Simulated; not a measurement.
# Magnetic order in a calculation of MoBr₃

MoBr₃, hexagonal, space group P6₃/mcm (No. 193). Collinear spins, LDA+U. Red arrows stand for moments up, blue ones for moments down; the arrows' direction in space is only a way to draw them. Other atoms are drawn small. Thin lines mark a cell that repeats in the calculation.

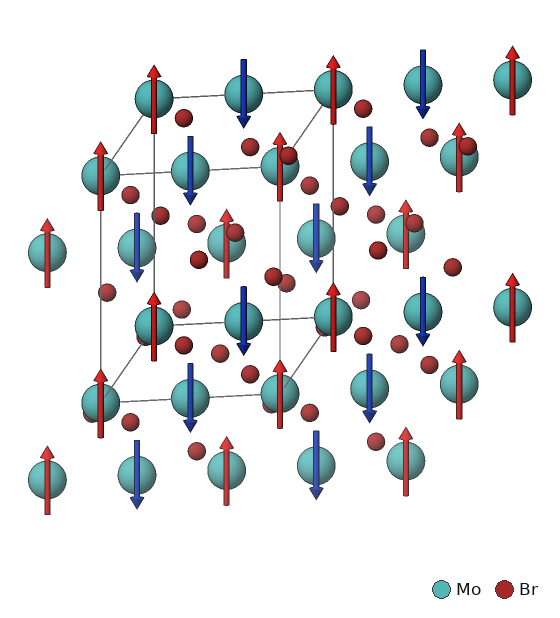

The Mo atoms carry 1.92 μB each, as the program attributes them to the atoms. Counted once each, as many moments point up as down, so the order is antiferromagnetic; the picture shows some atoms more than once. Seen from any one Mo atom, both Mo at 3.02 Å are antiparallel; both Mo at 6.05 Å are parallel. Whether this order is the lowest in energy takes runs of other orders to tell.

Run time: 11 s on 4 threads of Intel Xeon Platinum 8223CL at 3.00GHz (Skylake/Cascade Lake), shared host (SCF, LDA+U, spin-polarised, MoBr3, 8 atoms, k-mesh 4×4×6, cutoff 420 eV).
